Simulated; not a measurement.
**Single-point calculation of Ti$_{4}$O$_{5}$**

Ti$_{4}$O$_{5}$ (9 atoms in the cell), computed with DFT r2SCAN, scalar-relativistic, plane waves, PAW, no spin polarisation.

The structure derives from a Materials Project entry. Figures and captions count atoms from 1; the log counts them from 0 in places.

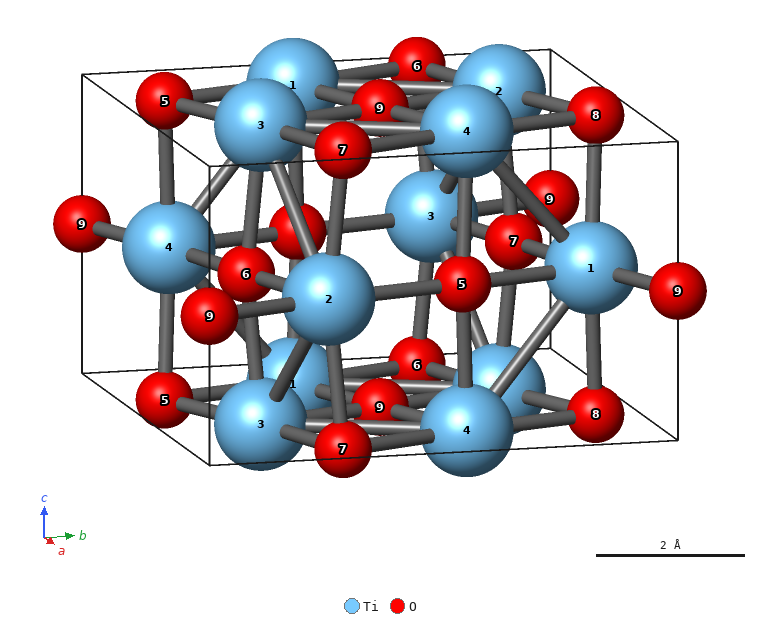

Figure 1. The structure (ball-and-stick view of the cell 2 times as large as that of the calculation, set on its symmetry axes, seen slightly off an axis; atoms are numbered from 1 in the order of the input). An atom can appear more than once, as a periodic image.

Input file:
```yaml
crystal:
  lattice:
    - [-3.2980536064, 3.2980536064, 2.0714490881]
    - [3.2980536064, -3.2980536064, 2.0714490881]
    - [3.2980536064, 3.2980536064, -2.0714490881]
  atoms:
    - { symbol: Ti, position: [0.6082750499, 0.2164667998, 0.8247418497] }
    - { symbol: Ti, position: [0.2164667998, 0.3917249501, 0.6081917498] }
    - { symbol: Ti, position: [0.7835332002, 0.6082750499, 0.3918082502] }
    - { symbol: Ti, position: [0.3917249501, 0.7835332002, 0.1752581503] }
    - { symbol: O, position: [0.9083389376, 0.3101559799, 0.2184949175] }
    - { symbol: O, position: [0.3101559799, 0.0916610624, 0.4018170423] }
    - { symbol: O, position: [0.6898440201, 0.9083389376, 0.5981829577] }
    - { symbol: O, position: [0.0916610624, 0.6898440201, 0.7815050825] }
    - { symbol: O, position: [0.5, 0.5, 0.0] }
basis:
  ecutwfc: 500
kpoints:
  mp_grid: { grid: [12, 12, 12] }
hamiltonian:
  xc: r2scan
scf:
  occupations: { method: gaussian, width: 0.15 }
output:
  forces: true
  stress: true
  eigenvalues: true
```

Launch command:
```bash
dft run input.yaml --threads 2 --pin off --max-ram 5120MiB --backend cpu --events-out ev --progress --plain --runs-dir out
```

What the program printed:
```
Engine: dft, aarch64-unknown-linux-gnu
Pseudopotentials: kind: paw
Pseudopotential: Ti, paw, valence charge 12, recommended cutoff 500 eV (meta_gga), Ti.paw
Pseudopotential: O, paw, valence charge 6, recommended cutoff 500 eV (meta_gga), O.paw
Functional definition: r2SCAN
  parameter k0 = 0.174
  parameter k1 = 0.065
  parameter a1 = 4.9479
  exchange = r2scan_x(k0 = k0, k1 = k1, a1 = a1)
  correlation = r2scan_c
Crystal: 9 atoms, lattice volume = 90.126 Å³
Basis set: ecut = 500 eV, 2295 PW (Γ), exchange–correlation on 160×160×160 points (64 copies of the dense FFT grid, shifted against one another)
Bands: 48, of which v1, the nominal top of the filled ones, is band 39 counted from 1 (38 counted from 0)
Symmetry: 8 space group operations
Space group: I4/m (ITA 87), of the structure as read, at distance tolerance 4.5e-5 Å
k-points: 242 of 1728
Non-local potential: Ti, projectors of the file, l = 0: 3, l = 1: 2, l = 2: 3, l = 3: 1
Non-local potential: O, projectors of the file, l = 0: 2, l = 1: 2, l = 2: 1
PAW form: soft (Blöchl's): semilocal exchange-correlation on the pseudo side does not see the compensation charge
PAW frozen core: Ti, regenerated for the run's functional (the file was generated under x = pbe(κ = 0.804, μ = 0.2195149727645171), c = pbe(β = 0.06672455060314922))
PAW frozen core: O, regenerated for the run's functional (the file was generated under x = pbe(κ = 0.804, μ = 0.2195149727645171), c = pbe(β = 0.06672455060314922))
PAW one-centre angular grid: Ti, 590 points (default); XC on 160 Gauss nodes
PAW one-centre angular grid: O, 302 points (default); XC on 160 Gauss nodes
Initial density: superposition of atomic densities (neutral atoms: chi_scale 0, normalization atom), corrected by the library's trained network
Initial wavefunctions: pseudopotential atomic-orbital guess
Functional: x = r2scan, c = r2scan; τ floored in thin density (d = 2e-4 eV/Å³)
SCF iter   1: F=—  HF=-12873.674246 eV  |F-HF|=—  |Δ(HF+E_count)|=         —  Δρ=2.00e-2  dr2=3.52e-1  dr2_τ=4.82e-1  ethr=1.77e-3  ⟨swp⟩=4.1  Hψ=42315  notcnv=0
preconditioner: auto → LDOS  [metal: Δε(μ)=0.003 eV  Ē_g=11.158 eV  σ=0.150 eV  W_gap=0.01  n_scr=32 (ndim 8)  ℏωp=26.5 eV  f_vac=0.028  D(μ)=3.31/eV (n_scr^D=16)  β→1.0]
SCF iter   2: F=—  HF=-12874.039845 eV  |F-HF|=—  |Δ(HF+E_count)|=   3.66e-1  Δρ=1.18e-2  dr2=8.18e-2  dr2_τ=2.29e-2  ethr=4.52e-4  ⟨swp⟩=2.5  Hψ=24478  notcnv=0  defer=362
SCF iter   3: F=—  HF=-12874.021267 eV  |F-HF|=—  |Δ(HF+E_count)|=   1.86e-2  Δρ=2.23e-3  dr2=4.62e-3  dr2_τ=2.98e-4  ethr=1.05e-4  ⟨swp⟩=2.0  Hψ=18645  notcnv=0  defer=362
SCF iter   4: F=—  HF=-12874.020958 eV  |F-HF|=—  |Δ(HF+E_count)|=   3.09e-4  Δρ=9.62e-4  dr2=4.91e-4  dr2_τ=9.32e-5  ethr=5.92e-6  ⟨swp⟩=2.2  Hψ=19837  notcnv=0  defer=339
SCF iter   5: F=—  HF=-12874.020780 eV  |F-HF|=—  |Δ(HF+E_count)|=   1.78e-4  Δρ=2.32e-4  dr2=3.66e-5  dr2_τ=1.93e-6  ethr=6.29e-7  ⟨swp⟩=2.7  Hψ=23062  notcnv=0  defer=339
SCF iter   6: F=—  HF=-12874.020774 eV  |F-HF|=—  |Δ(HF+E_count)|=   5.42e-6  Δρ=3.10e-5  dr2=9.35e-7  dr2_τ=7.59e-8  ethr=4.69e-8  ⟨swp⟩=2.0  Hψ=16958  notcnv=0  defer=339
SCF iter   7: F=—  HF=-12874.020774 eV  |F-HF|=—  |Δ(HF+E_count)|=   2.86e-8  Δρ=1.24e-5  dr2=1.18e-7  dr2_τ=7.09e-9  ethr=1.28e-10  ⟨swp⟩=12.7  Hψ=55456  notcnv=0
SCF iter   8: F=-12874.020774 eV  HF=-12874.020774 eV  |F-HF|=3.76e-9  |Δ(HF+E_count)|=   3.76e-8  Δρ=2.79e-6  dr2=4.07e-9  dr2_τ=2.54e-10  ethr=1.28e-10  ⟨swp⟩=4.1  Hψ=36846  notcnv=0
SCF 1 converged in 8 iterations: F = -12874.020774 eV  dr2 = 4.07e-9
  greatest PAW one-centre occupation: 1.003 electrons in one spin orbital (limit 2), on the Ti atom at site 2 (counted from 0), in its partial waves of l = 1
```

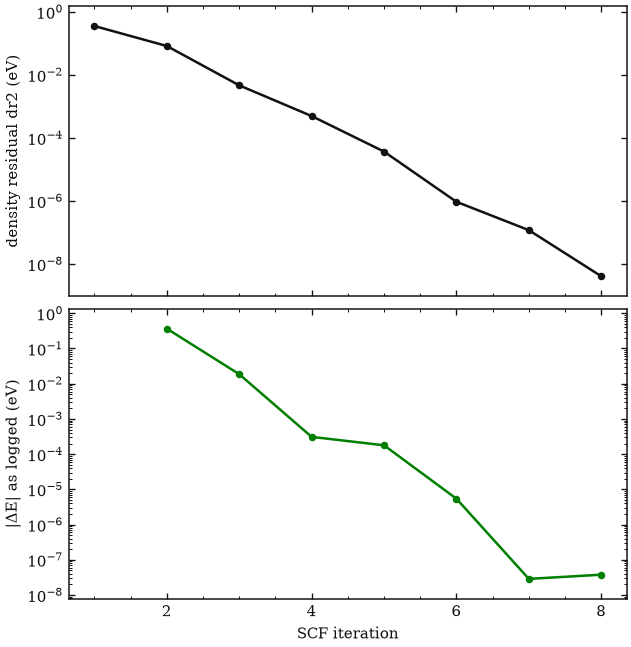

Figure 2. Convergence of the self-consistent field: density residual dr2 and size of the energy change against the SCF iteration. The residual falls at every step.

```
SCF converged after 8 iterations
Free energy (F): -12874.020774 eV
Harris-Foulkes:  -12874.020774 eV  (|F-HF|=3.76e-9)
Internal energy: -12873.982075 eV  (E = F + TS)
E sigma→0 (E₀):  -12874.001424 eV
Entropy (-TS):   -0.038700 eV (-4.300 meV/atom)
Fermi energy:    15.531233 eV
--- Per-component energies (eV) ---
  E_band       = -584.551125
  E_kinetic    = 1989.962942
  E_local      = -4563.649271  (includes V_loc(G=0)·N_el)
  E_nonlocal   = 267.025971
  E_hartree    = 1814.160838
  E_xc         = -746.013832
  E_vxc        = -1068.791122  (∫ρ·V_xc dr)
  E_paw        = -5028.875293  (= ΣΔE_a)
  E_vpaw       = -907.382008  (= ΣTr[D̂ρ^β])
  E_aug_tail   = 0.005385  (compensation charges beyond the density's cutoff)
  E_vtau       = 69.959246  (kinetic-family band-sum trace: ∫τ·v_τ [+ j·A + Jᵃ·Aᵃ] dr)
  E_ewald      = -6605.425281
  E_core_change = -1.173533  (= ΣΔE_core)
  E_smearing   = -0.038700  (= −TS)
  E_closure    = 0.000000  (closes the sum)
  Σ components = -12874.020774   (vs F -12874.020774, Δ=0.00e0)
--- Forces (eV/Å), atoms counted from 1 ---
  atom   1  Ti     0.00695942    -0.00085065     0.00000000
  atom   2  Ti     0.00085065     0.00695942     0.00000000
  atom   3  Ti    -0.00085065    -0.00695942    -0.00000000
  atom   4  Ti    -0.00695942     0.00085065     0.00000000
  atom   5  O      0.00561508     0.00744350     0.00000000
  atom   6  O     -0.00744350     0.00561508     0.00000000
  atom   7  O      0.00744350    -0.00561508    -0.00000000
  atom   8  O     -0.00561508    -0.00744350     0.00000000
  atom   9  O      0.00000000    -0.00000000     0.00000000
  max |Σ_I F_I| component: 1.52e-18 eV/Å
--- Stress (GPa, compression-positive) ---
        0.039272      -0.000000       0.000000
        0.000000       0.039272       0.000000
        0.000000       0.000000      -0.000873
  P = ⅓ Tr σ = 0.0259 GPa (0.259 kbar)
--- Band table (eV; the first three rows and the last of 242) ---
  k-point 0: bands = ["-45.2002", "-45.0841", "-45.0699", "-45.0699", "-20.7625", "-20.6217", "-20.5926", "-20.5926", "-20.5149", "-20.5149", "-20.3569", "-20.3327", "-20.2669", "-20.2056", "-20.1373", "-20.1373", "-7.6878", "-6.6628", "-6.6628", "-6.4543", "-6.2834", "7.1344", "7.2057", "7.2057", "7.4704", "7.5682", "8.1022", "8.1022", "8.3157", "8.6174", "8.6174", "8.6799", "9.1432", "10.2149", "10.2971", "10.2971", "14.2853", "14.2853", "14.8067", "15.3478", "15.7673", "16.0905", "16.0905", "16.1059", "16.1059", "16.4852", "16.8673", "17.4972"]
  k-point 1: bands = ["-45.1985", "-45.0882", "-45.0699", "-45.0676", "-20.7634", "-20.6191", "-20.5986", "-20.5833", "-20.5189", "-20.5152", "-20.3513", "-20.3332", "-20.2652", "-20.2067", "-20.1456", "-20.1357", "-7.6628", "-6.6807", "-6.6645", "-6.4640", "-6.2797", "7.0182", "7.1572", "7.3343", "7.4712", "7.6145", "8.0974", "8.1290", "8.3898", "8.5064", "8.6343", "8.8158", "9.1193", "10.1774", "10.1884", "10.2789", "14.1743", "14.2688", "14.8284", "15.3693", "15.7548", "16.0430", "16.1015", "16.1015", "16.2344", "16.5423", "16.9240", "17.4873"]
  k-point 2: bands = ["-45.1936", "-45.0971", "-45.0696", "-45.0640", "-20.7648", "-20.6180", "-20.6043", "-20.5622", "-20.5289", "-20.5160", "-20.3369", "-20.3344", "-20.2621", "-20.2103", "-20.1690", "-20.1314", "-7.5908", "-6.7254", "-6.6700", "-6.4930", "-6.2744", "6.9146", "7.0892", "7.4656", "7.4737", "7.6891", "8.1133", "8.1878", "8.3946", "8.5684", "8.6835", "8.9985", "9.0623", "9.8625", "10.1135", "10.2301", "13.8946", "14.2257", "14.8717", "15.4410", "15.7908", "15.9430", "16.0934", "16.1458", "16.4669", "16.6563", "17.0765", "17.4436"]
  k-point 241: bands = ["-45.1335", "-45.1335", "-45.0850", "-45.0728", "-20.7848", "-20.6524", "-20.6160", "-20.5112", "-20.5112", "-20.3960", "-20.3575", "-20.3575", "-20.2712", "-20.2712", "-20.2353", "-20.0819", "-6.8874", "-6.8126", "-6.8126", "-6.7968", "-6.4410", "6.9808", "6.9808", "7.1264", "7.1483", "7.4404", "8.6801", "8.9055", "8.9055", "8.9115", "8.9115", "9.2309", "9.4376", "9.4869", "9.4869", "9.7078", "12.9335", "13.3485", "14.0965", "14.9179", "14.9179", "16.7807", "16.8271", "16.8271", "17.1142", "17.2778", "17.2778", "17.2842"]
```

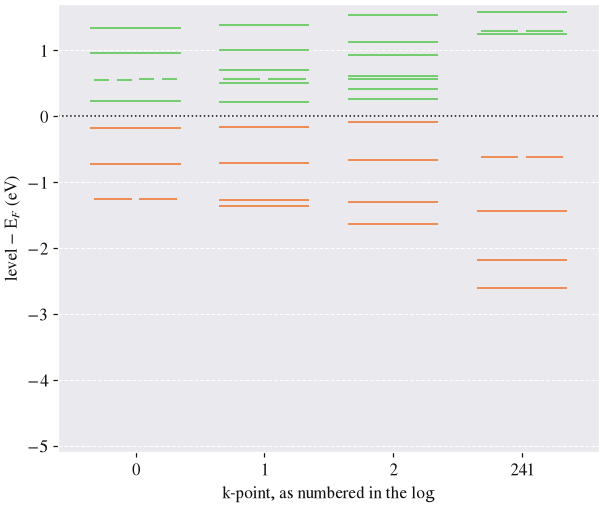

Figure 3. Kohn–Sham levels near the Fermi level (dotted) at the few k-points that the log prints; levels within 0.02 eV of each other stand side by side. The system is metallic on the full mesh.

Summary:

| quantity | value |
| --- | --- |
| outcome | converged |
| space group (tolerance 0.01 Å) | I4/m (87) |
| electrons treated | 78 |
| free energy | −12874.0208 eV |
| Fermi energy | 15.531 eV |
| gap on the k-point mesh | none (metallic) |
| pressure | 0.03 GPa |
| largest force (length of the vector) | 0.009 eV/Å |
| hardware | 2 threads of Arm Neoverse V1, 24 GiB of memory available, shared host |
| wall time | 85 s (CPU time 2.8 min) |
| peak memory | 1.3 GiB |
